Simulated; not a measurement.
# Formation energy of V_Al–V_O in Al₂O₃

A pair of an Al vacancy and an O vacancy (V_Al–V_O) in Al₂O₃ (R3̄c), in a supercell of 80 atoms, by PBEsol. Formation energies are given under Al-rich conditions. The solid line is the lowest formation energy, dotted lines continue each charge state, and the slope is the charge.

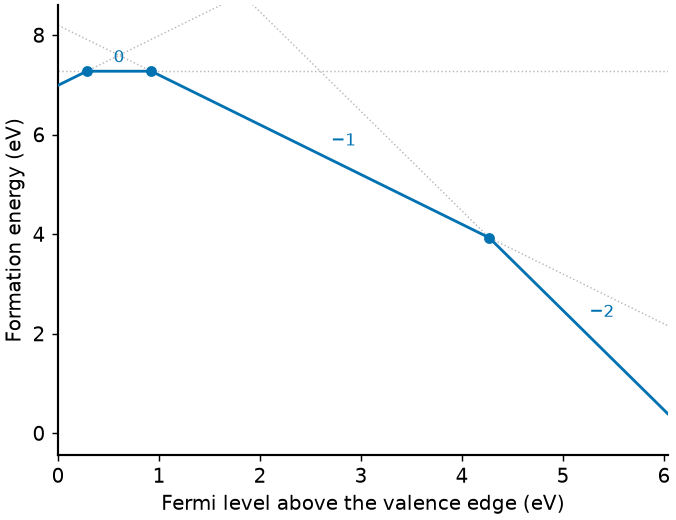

**Which charge state is the lowest with the Fermi level 2.4 eV above the valence edge, and what does the defect cost there?** −1, at 5.80 eV.

**Where is the level ε(−1/−2)?** 4.27 eV above the valence edge, which is 1.77 eV below the conduction edge.

**Does it act as a donor or an acceptor when the Fermi level is in the middle of the gap?** As an acceptor: it is negatively charged.

Charge states from +1 to −2 were run. The corrections for finite cell size reach 1.69 eV. The gap of 6.04 eV is that of PBEsol, which is as a rule too small; with a hybrid functional levels can move by an eV or more too. Each limit is set by that element alone; where another compound of these elements is stable, the true range is narrower.

Values given without a source come from calculations.

Measured cost of this study's runs, whether or not they are used above, all on 4 threads of Arm Neoverse V2, shared host:

| run | level | formula | atoms | charge | k-mesh | cutoff | runs | wall time |
| --- | --- | --- | --- | --- | --- | --- | --- | --- |
| relaxation of atoms | PBEsol, spin-polarised | Al31O47 | 78 | -2 to +1 | 1×1×1 | 420 eV | 4 | 78 s to 2.7 min each |
| relaxation of atoms | PBEsol | Al31O47 | 78 | -1 to +1 | 1×1×1 | 420 eV | 2 | 51 to 59 s each |
| relaxation of atoms and bands | PBEsol | Al2O3 | 10 | 0 | 2×2×2 | 420 eV | 1 | 2.2 s |
| SCF and fields at the nuclei, from a saved state | PBEsol, spin-polarised | Al31O47 | 78 | -2 to +1 | 2×2×2 | 420 eV | 4 | 1.9 to 2.7 min each |
| SCF, from a saved state | PBEsol, spin-polarised | Al31O47 | 78 | 0 | 2×2×2 | 420 eV | 5 | 2.1 to 2.7 min each |
| SCF, from a saved state | PBEsol | Al31O47 | 78 | -1 to +1 | 2×2×2 | 420 eV | 2 | 52 to 75 s each |
| SCF and bands | PBEsol | Al2O3 | 10 | 0 | 4×4×4 | 420 eV | 1 | 2.5 s |
| place-levels (post-processing) | PBEsol | Al31O47 | 78 | 0 | – | – | 1 | 0.7 s |

Each time is that of one step. Some steps read the files of earlier runs, which need not all be listed here.
